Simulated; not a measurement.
# CaSi₂: phonon dispersion

CaSi₂, trigonal, space group R3̄m (No. 166), with a = 3.812 Å and c = 15.645 Å. Frequencies computed with PBEsol by density-functional perturbation theory on 3 × 3 × 3 wavevectors (a plane-wave cutoff of 420 eV and 9 × 9 × 9 k-points), at the computed lattice constants. The density of states beside it is slightly smoothed.

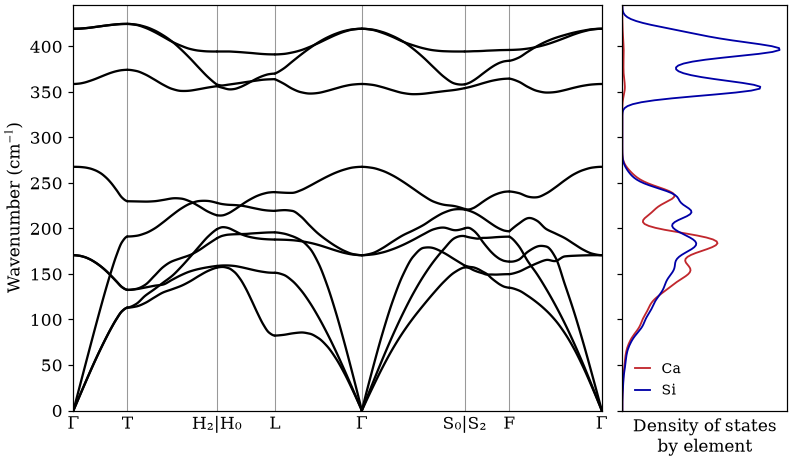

**How many atoms does the primitive cell hold, judging by the number of branches?** Three: there are 9 branches, three for each atom.

**Which of the acoustic branches coincide along a line from Γ?** Along Γ–T, for example, the two lowest branches coincide: they are the transverse acoustic pair, which reaches 113 cm⁻¹ at T.

**What is the highest frequency on the path, in cm⁻¹ and in meV?** 425 cm⁻¹, which is 52.7 meV.

**What is the widest gap in the spectrum on these lines?** It runs from 268 to 348 cm⁻¹, with six branches below it.

Si takes the larger part on both sides of the gap: about 50 % under it and nearly 100 % over it.

Measured cost: 11 min on 4 threads of Intel Xeon Platinum 8488C (Sapphire Rapids), shared host (DFPT phonons and electron-phonon coupling, PBEsol, CaSi2, 3 atoms, k-mesh 9×9×9, cutoff 420 eV, q-mesh 3×3×3, dense mesh 12×12×12).
